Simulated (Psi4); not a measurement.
# H2CO (formaldehyde) at HF/def2-TZVPP

What is the energy change on altering one bond length of H2CO (formaldehyde) at HF/def2-TZVPP? 

The calculation is run with Psi4 1.11.

1 further run of the same task is left out (set aside as unsound or not needed).

**What was measured.**

From NIST CCCBDB, for the gas: dipole moment 2.33 D.

How close the calculation comes is told below.

**1. Starting point**

H2CO: 4 atoms, total charge 0, spin state singlet. As SMILES, `C=O`. Geometry: relaxed at PBE0-D4/def2-TZVP.

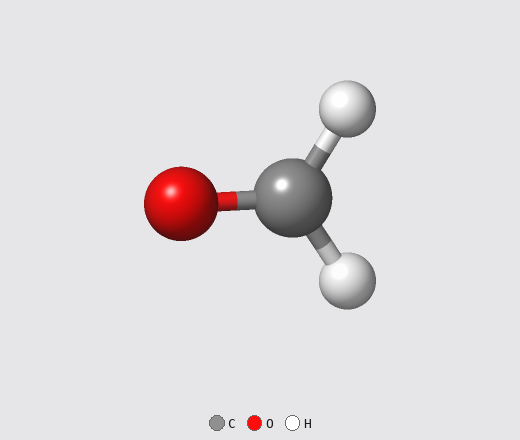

The structure, seen from a chosen angle (carbon grey, oxygen red, hydrogen white).

**2. The energy at HF/def2-TZVPP**

input.inp

```
memory 1600 mb

molecule geom {
  C     -0.00529123    -0.00415740    -0.00623610
  O      1.30769048     1.02876690     1.51423754
  H     -1.02952279     1.05767971    -1.49382850
  H     -0.27268748    -2.08228922    -0.01417295
  units bohr
  symmetry c1
  no_reorient
  no_com
}

set basis def2-TZVPP
set puream true
set e_convergence 1e-09
set d_convergence 1e-08
set scf_type pk

e_tot, wfn = energy("scf", return_wfn=True)
oeprop(wfn, "QUADRUPOLE", "MAYER_INDICES", "WIBERG_LOWDIN_INDICES")
```

Run with:

```console
$ psi4 -n 1 input.inp input.out
```

input.out, shortened:

```text
[...]
  Running in c1 symmetry.
[...]
  Nuclear repulsion =   31.458073210444926
[...]
  Multiplicity = 1
[...]
  Nalpha       = 8
  Nbeta        = 8
[...]
    Number of basis functions: 90
[...]
   @RHF iter   1:  -113.85487998226453   -6.96214e-01   4.30152e-03 ADIIS/DIIS
[...]
   @RHF iter  11:  -113.91766402619855   -1.05160e-12   1.38725e-09 DIIS
[...]
    Orbital Energies [Eh]
    ---------------------
    Doubly Occupied:
       1A    -20.574914     2A    -11.339933     3A     -1.412145
       4A     -0.866386     5A     -0.694569     6A     -0.654724
       7A     -0.541381     8A     -0.440912
[...]
  @RHF Final Energy:  -113.91766402619855
   => Energetics <=
    Nuclear Repulsion Energy =             31.4580732104449261
    One-Electron Energy =                -217.7015463845920351
    Two-Electron Energy =                  72.3258091479485614
    Total Energy =                       -113.9176640261985511
[...]
 Multipole Moments:
 ------------------------------------------------------------------------------------
     Multipole            Electronic (a.u.)      Nuclear  (a.u.)        Total (a.u.)
 ------------------------------------------------------------------------------------
 L = 1.  Multiply by 2.5417464519 to convert [e a0] to [Debye]
 Dipole X            :         -9.7587255            9.1275662           -0.6311593
 Dipole Y            :         -7.6770698            7.1805813           -0.4964885
 Dipole Z            :        -11.2993756           10.5684823           -0.7308933
 Magnitude           :                                                    1.0858490
 L = 2.  Multiply by 1.3450342976 to convert [e a0^2] to [Debye ang]
 Quadrupole XX       :        -24.3102169           14.8148788           -9.4953381
 Quadrupole XY       :        -10.9196336           10.2415103           -0.6781233
[...]
```

It took 4.2 s on 1 thread of Intel Xeon Platinum 8259CL at 2.50GHz (Skylake/Cascade Lake), shared host; peak memory 0.32 GiB.

**3. The distorted shape**

job.json

```json
{
 "schema_name": "qcschema_input",
 "schema_version": 1,
 "molecule": {
  "schema_name": "qcschema_molecule",
  "schema_version": 2,
  "symbols": ["C", "O", "H", "H"],
  "geometry": [0.30198768, -0.32271987, 0.44005674, 1.61496939, 0.71020443, 1.96053038, -1.02952279, 1.05767971, -1.4938285, 0.03459144, -2.40085169, 0.43211989],
  "molecular_charge": 0,
  "molecular_multiplicity": 1,
  "fix_symmetry": "c1",
  "fix_com": true,
  "fix_orientation": true
 },
 "driver": "energy",
 "model": {
  "method": "scf",
  "basis": "def2-TZVPP"
 },
 "keywords": {
  "puream": true,
  "e_convergence": 1e-09,
  "d_convergence": 1e-08,
  "scf_type": "pk",
  "scf_properties": ["MAYER_INDICES", "QUADRUPOLE", "LOWDIN_CHARGES"]
 }
}
```

Run with:

```console
$ psi4 --qcschema job.json -n 1 --memory 1600MB
```

stdout, shortened:

```text
[...]
  Running in c1 symmetry.
[...]
  Nuclear repulsion =   30.492683606738275
[...]
  Multiplicity = 1
[...]
  Nalpha       = 8
  Nbeta        = 8
[...]
    Number of basis functions: 90
[...]
   @RHF iter   1:  -113.80595363056796   -7.84628e-01   4.50105e-03 DIIS/ADIIS
[...]
   @RHF iter  11:  -113.87522801506320   -2.99849e-12   2.74819e-09 DIIS
[...]
    Orbital Energies [Eh]
    ---------------------
    Doubly Occupied:
       1A    -20.589806     2A    -11.375604     3A     -1.423458
       4A     -0.842079     5A     -0.678367     6A     -0.636511
       7A     -0.553194     8A     -0.422120
[...]
  @RHF Final Energy:  -113.87522801506320
   => Energetics <=
    Nuclear Repulsion Energy =             30.4926836067382752
    One-Electron Energy =                -215.6935469952030644
    Two-Electron Energy =                  71.3256353734015960
    Total Energy =                       -113.8752280150632004
[...]
 Multipole Moments:
 ------------------------------------------------------------------------------------
     Multipole            Electronic (a.u.)      Nuclear  (a.u.)        Total (a.u.)
 ------------------------------------------------------------------------------------
 L = 1.  Multiply by 2.5417464519 to convert [e a0] to [Debye]
 Dipole X            :        -14.2639360           13.7367498           -0.5271861
 Dipole Y            :         -2.9920117            2.4021442           -0.5898675
 Dipole Z            :        -17.8450767           17.2628749           -0.5822018
 Magnitude           :                                                    0.9822565
 L = 2.  Multiply by 1.3450342976 to convert [e a0^2] to [Debye ang]
 Quadrupole XX       :        -32.5387235           22.4733021          -10.0654213
 Quadrupole XY       :         -8.0240975            7.4189685           -0.6051290
[...]
```

The result, in JSON:

```text
{
 "driver": "energy",
 "model": {
  "method": "scf",
  "basis": "def2-TZVPP"
 },
 "success": true,
 "return_result": -113.8752280150632,
 "properties": {
  "calcinfo_nbasis": 90,
  "calcinfo_nmo": 90,
  "calcinfo_nalpha": 8,
  "calcinfo_nbeta": 8,
  "calcinfo_natom": 4,
  "nuclear_repulsion_energy": 30.492683606738275,
  "return_energy": -113.8752280150632,
  "scf_one_electron_energy": -215.69354699520306,
  "scf_two_electron_energy": 71.3256353734016,
  "scf_dipole_moment": [-0.5271861085702625, -0.5898674543744185, -0.5822018134284725],
  "scf_total_energy": -113.8752280150632,
  "scf_iterations": 11
 }
}
```

It took 4.2 s on 1 thread of Intel Xeon Platinum 8259CL at 2.50GHz (Skylake/Cascade Lake), shared host; peak memory 0.32 GiB.

**4. Summary of results**

At HF/def2-TZVPP:

| quantity | value |
| --- | --- |
| first shape: total energy | -113.91766 Eh |
| first shape: dipole moment | 2.76 D |
| first shape: HOMO energy | -12.00 eV |
| first shape: LUMO energy | 3.04 eV |
| first shape: HOMO–LUMO gap | 15.04 eV |
| distorted shape: total energy | -113.87523 Eh |
| distorted shape: dipole moment | 2.50 D |
| distorted shape: HOMO energy | -11.49 eV |
| distorted shape: LUMO energy | 2.95 eV |
| distorted shape: HOMO–LUMO gap | 14.43 eV |
| energy change with the C1–H3 bond stretched from 1.109 to 1.441 Å | 1.155 eV |

**Reading.** With the C1–H3 bond stretched from 1.109 to 1.441 Å the energy rises by 1.15 eV (111 kJ/mol). The first shape isn't relaxed at this level, so the change isn't measured from a minimum. The measured dipole moment is 2.33 D (NIST CCCBDB); the computed value is 0.43 D (18 %) too high.
